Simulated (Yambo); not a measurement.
# Optical absorption of AgCl with and without excitons

AgCl (space group Fm3̄m, No. 225), a = 5.597 Å. Yambo solved the Bethe–Salpeter equation on PBE bands, whose empty ones were raised by 1.41 eV, with 6 filled and 6 empty bands (spin–orbit coupling is included, and each band holds one electron). The dashed curve leaves the interaction of electron and hole out. All lines were widened by a Gaussian of 0.61 eV.

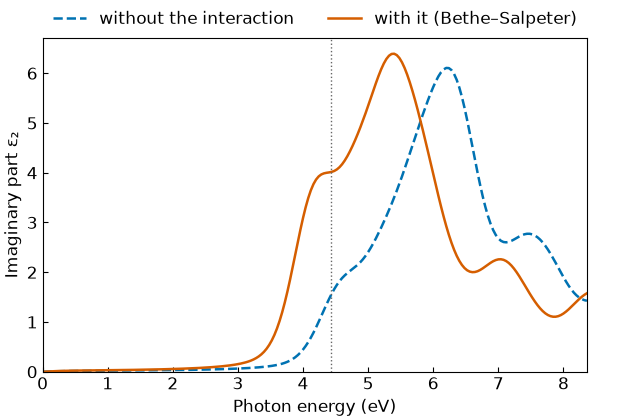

The dotted line marks the smallest vertical gap on the mesh, 4.43 eV. The run's lowest bright exciton lies at 4.12 eV, 0.31 eV below that gap: an electron and a hole bound to each other. The wide lines of the plot merge it with its neighbours. The interaction adds strength to the first part of the spectrum. The tallest peak lies at 5.4 eV with the interaction and at 6.2 eV without.

On a mesh of 8 × 8 × 8 k-points a binding energy isn't settled, but the trend is clear. All energies rest on the gap that was put in, which can be off by over 1 eV. Only the bands nearest the gap take part, so both curves lack strength, most of all at high energy.

Unless a measurement is named, the values are calculated.

Measured cost: 3.5 min on 4 MPI ranks × 2 threads of Arm Neoverse V1, shared host (Yambo, BSE, from stored screening, PBE, spin-orbit, AgCl, 2 atoms, k-mesh 8×8×8, cutoff 74 Ry, 6 empty bands). The earlier runs whose files it reads are not counted.
